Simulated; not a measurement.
# GaAs: which phonons feel the volume

GaAs, cubic, space group F4̄3m (No. 216), with a = 5.603 Å. Phonons computed with LDA by density-functional perturbation theory on 4 × 4 × 4 wavevectors (a plane-wave cutoff of 420 eV and 12 × 12 × 12 k-points).

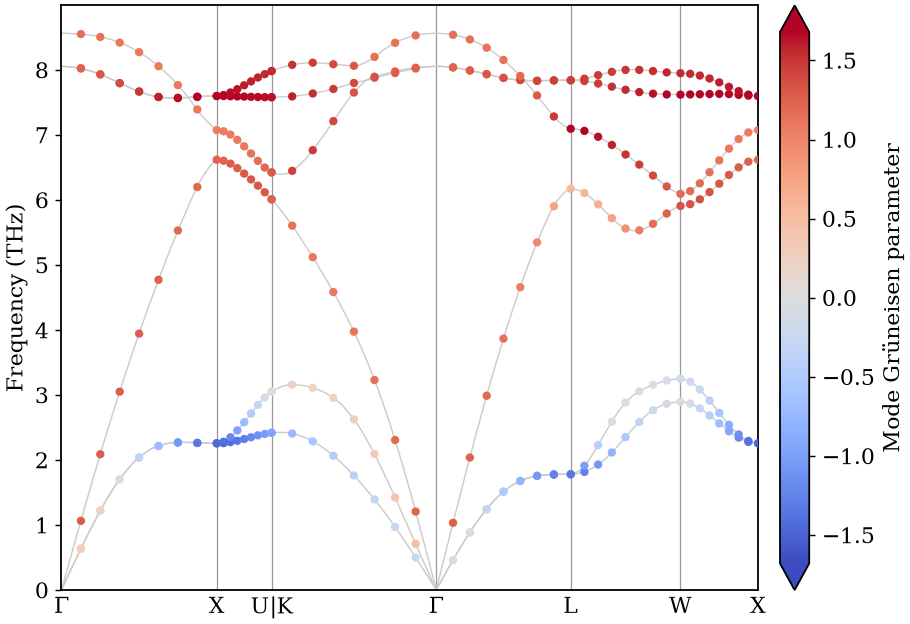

The Grüneisen parameter of a mode, −d ln ω / d ln V, tells how its frequency responds to a change of volume; here it comes from phonons at 98.5 and 101.5 % of the volume. Apart from Γ itself it runs on this path from −1.46 (at X, 2.26 THz) to 1.70 (at W, 7.62 THz). 27 % of the points are negative: these modes stiffen as the crystal expands, and where they dominate, at low temperature, they can make it contract on heating.

The run (DFPT phonons, LDA, GaAs, 2 atoms, k-mesh 12×12×12, cutoff 420 eV, q-mesh 4×4×4) took 3.3 min on 4 threads of AMD EPYC 9R14 (Zen 4), shared host.
